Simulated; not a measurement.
**Single-point calculation of GaN**

GaN (Imm2, 2 atoms in the cell), computed with DFT, PBE, plane waves, PAW, no spin polarisation.

The structure derives from a Materials Project entry. Some settings of this run were made unusual or wrong on purpose. Figures and captions count atoms from 1; the log counts them from 0 in places.

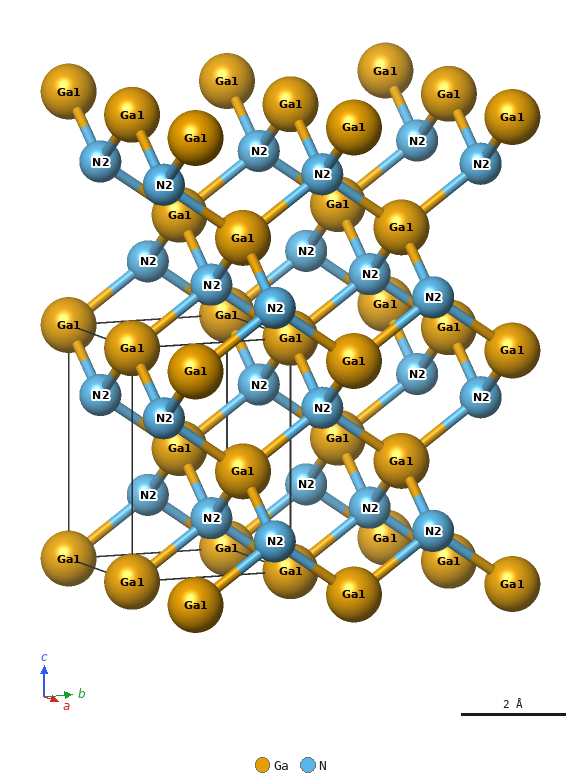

**Figure 1.** The structure as given in the input (ball-and-stick view of the cell 2 times as large as that of the calculation, set on its symmetry axes, repeated 2 × 2 × 2, seen slightly off an axis; atoms are numbered from 1 in the order of the input). Near neighbours in the crystal (not all of them lie inside the picture): Ga has 4 N at 1.93 to 2.01 Å; N has 4 Ga at 1.93 to 2.01 Å.

## The input
```yaml
crystal:
  lattice:
    - [0.0, 2.2060113327, 2.2060113327]
    - [2.2742384873, -0.0682271546, 2.2742384873]
    - [2.2742384873, 2.2742384873, -0.0682271546]
  atoms:
    - { symbol: Ga, position: [0.0, 0.0, 0.0] }
    - { symbol: "N", position: [0.75, 0.75, 0.75] }
basis:
  ecutwfc: 420
kpoints:
  mp_grid: { grid: [10, 10, 10] }
hamiltonian:
  xc: pbe
scf:
  occupations: { method: gaussian, width: 5.0 }
  max_iter: 50
output:
  forces: true
  eigenvalues: true
  stress: true
```

Machine: 1 thread of Intel Xeon (Granite Rapids), 32 GiB of memory available, shared host.

Run as:
```bash
dft run input.yaml --threads 1 --pin off --max-ram 2560MiB --backend cpu --events-out ev --progress --plain --runs-dir out
```

## The program's output
```
band count auto-derived: 20 (N_el = 18.0; filled up to band 9; 13 by the electrons, moments and atoms)
Engine: dft, x86_64-unknown-linux-gnu
Pseudopotentials: kind: paw
Pseudopotential: Ga, paw, valence charge 13, recommended cutoff 420 eV (normal), Ga.paw
Pseudopotential: N, paw, valence charge 5, recommended cutoff 420 eV (normal), N.paw
Functional definition: PBE
  parameter kappa = 0.804
  parameter beta = 0.06672455060314922
  exchange = pbe_x(kappa = kappa, mu = beta*pi^2/3)
  correlation = pbe_c(beta = beta)
Crystal: 2 atoms, lattice volume = 23.504 Å³
Basis set: ecut = 420 eV, 471 PW (Γ), exchange–correlation on 48×48×48 points (8 copies of the dense FFT grid, shifted against one another)
Bands: 20, of which v1, the nominal top of the filled ones, is band 9 counted from 1 (8 counted from 0)
Symmetry: 4 space group operations
Space group: Imm2 (ITA 44), of the structure as read, at distance tolerance 2.9e-5 Å
k-points: 171 of 1000 (time reversal used)
Non-local potential: Ga, projectors of the file, l = 0: 2, l = 1: 2, l = 2: 3, l = 3: 1
Non-local potential: N, projectors of the file, l = 0: 2, l = 1: 2, l = 2: 1
PAW form: soft (Blöchl's): semilocal exchange-correlation on the pseudo side does not see the compensation charge
PAW one-centre angular grid: Ga, 590 points (default); XC on 64 Gauss nodes
PAW one-centre angular grid: N, 110 points (default); XC on 64 Gauss nodes
Initial density: superposition of atomic densities (neutral atoms: chi_scale 0, normalization atom), corrected by the library's trained network
Initial wavefunctions: pseudopotential atomic-orbital guess
Functional: x = pbe(κ = 0.804, μ = 0.2195149727645171), c = pbe(β = 0.06672455060314922)
SCF iter   1: F=—  HF=-4169.962417 eV  |F-HF|=—  |Δ(HF+E_count)|=         —  Δρ=2.56e-2  dr2=2.10e-1  ethr=1.77e-3  ⟨swp⟩=4.0  Hψ=13996  notcnv=0
preconditioner: auto → none  [metal: Δε(μ)=0.855 eV  Ē_g=27.368 eV  σ=5.000 eV  W_gap=0.10  n_scr=8 (ndim 8)  ℏωp=32.5 eV  f_vac=0.002  D(μ)=0.51/eV (n_scr^D=0)  sad-step TF]
SCF iter   2: F=—  HF=-4169.947212 eV  |F-HF|=—  |Δ(HF+E_count)|=   1.52e-2  Δρ=1.91e-2  dr2=1.25e-1  ethr=1.17e-3  ⟨swp⟩=1.0  Hψ=4788  notcnv=0
SCF iter   3: F=—  HF=-4169.924157 eV  |F-HF|=—  |Δ(HF+E_count)|=   2.31e-2  Δρ=5.03e-3  dr2=8.79e-3  ethr=6.92e-4  ⟨swp⟩=1.0  Hψ=3420  notcnv=0
SCF iter   4: F=—  HF=-4169.922549 eV  |F-HF|=—  |Δ(HF+E_count)|=   1.61e-3  Δρ=9.81e-4  dr2=1.35e-4  ethr=4.88e-5  ⟨swp⟩=1.9  Hψ=4092  notcnv=0
SCF iter   5: F=—  HF=-4169.922388 eV  |F-HF|=—  |Δ(HF+E_count)|=   1.60e-4  Δρ=1.99e-4  dr2=3.34e-6  ethr=7.48e-7  ⟨swp⟩=2.3  Hψ=5142  notcnv=0
SCF iter   6: F=—  HF=-4169.922392 eV  |F-HF|=—  |Δ(HF+E_count)|=   3.50e-6  Δρ=4.29e-5  dr2=2.01e-7  ethr=1.85e-8  ⟨swp⟩=2.4  Hψ=5401  notcnv=0
SCF iter   7: F=-4169.922392 eV  HF=-4169.922392 eV  |F-HF|=3.11e-9  |Δ(HF+E_count)|=   2.07e-7  Δρ=5.65e-6  dr2=4.63e-9  ethr=5.56e-10  ⟨swp⟩=5.0  Hψ=14209  notcnv=0
SCF 1 converged in 7 iterations: F = -4169.922392 eV  dr2 = 4.63e-9
  greatest PAW one-centre occupation: 0.995 electrons in one spin orbital (limit 2), on the Ga atom at site 0 (counted from 0), in its partial waves of l = 2
SCF converged after 7 iterations
Free energy (F): -4169.922392 eV
Harris-Foulkes:  -4169.922392 eV  (|F-HF|=3.11e-9)
Internal energy: -4163.688430 eV  (E = F + TS)
E sigma→0 (E₀):  -4166.805411 eV
Entropy (-TS):   -6.233962 eV (-3116.981 meV/atom)
Fermi energy:    11.094023 eV
--- Per-component energies (eV) ---
  E_band       = -11.110746
  E_kinetic    = 248.461121
  E_local      = -1968.116612  (includes V_loc(G=0)·N_el)
  E_nonlocal   = 474.436025
  E_hartree    = 901.213466
  E_xc         = -128.611414
  E_vxc        = -133.786323  (∫ρ·V_xc dr)
  E_paw        = -2118.561780  (= ΣΔE_a)
  E_vpaw       = -434.531189  (= ΣTr[D̂ρ^β])
  E_aug_tail   = 0.000022  (compensation charges beyond the density's cutoff)
  E_ewald      = -1572.509258
  E_smearing   = -6.233962  (= −TS)
  E_closure    = -0.000000  (closes the sum)
  Σ components = -4169.922392   (vs F -4169.922392, Δ=0.00e0)
--- Forces (eV/Å), atoms counted from 1 ---
  atom   1  Ga     0.62816546     0.00000000     0.00000000
  atom   2  N     -0.62816262    -0.00000000    -0.00000000
  max |Σ_I F_I| component: 2.84e-6 eV/Å
--- Stress (GPa, compression-positive) ---
       26.402428       0.000000      -0.000000
        0.000000      26.536431       5.704645
       -0.000000       5.704645      26.536431
  P = ⅓ Tr σ = 26.4918 GPa (264.918 kbar)
--- Band table (eV; the first three rows and the last of 171) ---
  k-point 0: bands = ["-6.8197", "-4.2784", "-4.2705", "-4.2651", "-3.9664", "-3.9664", "8.7247", "8.7865", "8.9021", "10.4856", "18.6368", "19.4122", "20.0754", "26.2585", "27.3754", "27.8911", "28.2407", "28.6817", "28.7197", "31.4464"]
  k-point 1: bands = ["-6.7245", "-4.2669", "-4.2614", "-4.2240", "-3.9672", "-3.9663", "7.6707", "8.6849", "8.8110", "11.3516", "18.3825", "19.3894", "20.1965", "26.1957", "26.7094", "26.9182", "27.6023", "30.4434", "30.6422", "32.8198"]
  k-point 2: bands = ["-6.4830", "-4.2398", "-4.2379", "-4.0709", "-3.9642", "-3.9628", "5.9292", "8.4822", "8.5831", "12.4837", "17.7431", "19.5934", "20.3733", "25.4420", "25.6544", "26.2912", "29.7572", "32.8366", "33.1204", "35.5522"]
  k-point 170: bands = ["-5.8041", "-4.1413", "-4.0944", "-3.9852", "-3.9378", "-2.2548", "3.2832", "5.2353", "6.0388", "15.2756", "16.6889", "18.9368", "20.5108", "23.9183", "27.9665", "31.4727", "33.3511", "34.6117", "36.3011", "40.0184"]
```

## What the run reported

| quantity | value |
| --- | --- |
| outcome | converged |
| space group (tolerance 0.01 Å) | Imm2 (44) |
| electrons treated | 18 |
| free energy | −4169.9224 eV |
| Fermi energy | 11.094 eV |
| gap on the k-point mesh | none (metallic) |
| pressure | 26.49 GPa |
| largest force (length of the vector) | 0.628 eV/Å |
| wall time | 3.4 s |
| peak memory | 0.4 GiB |

A setting was made wrong on purpose: a smearing of electronvolts (`scf.occupations`). So wide a smearing fills empty bands and washes out gaps and moments. The run converged all the same; its numbers are those of the faulty input and shouldn't be used.
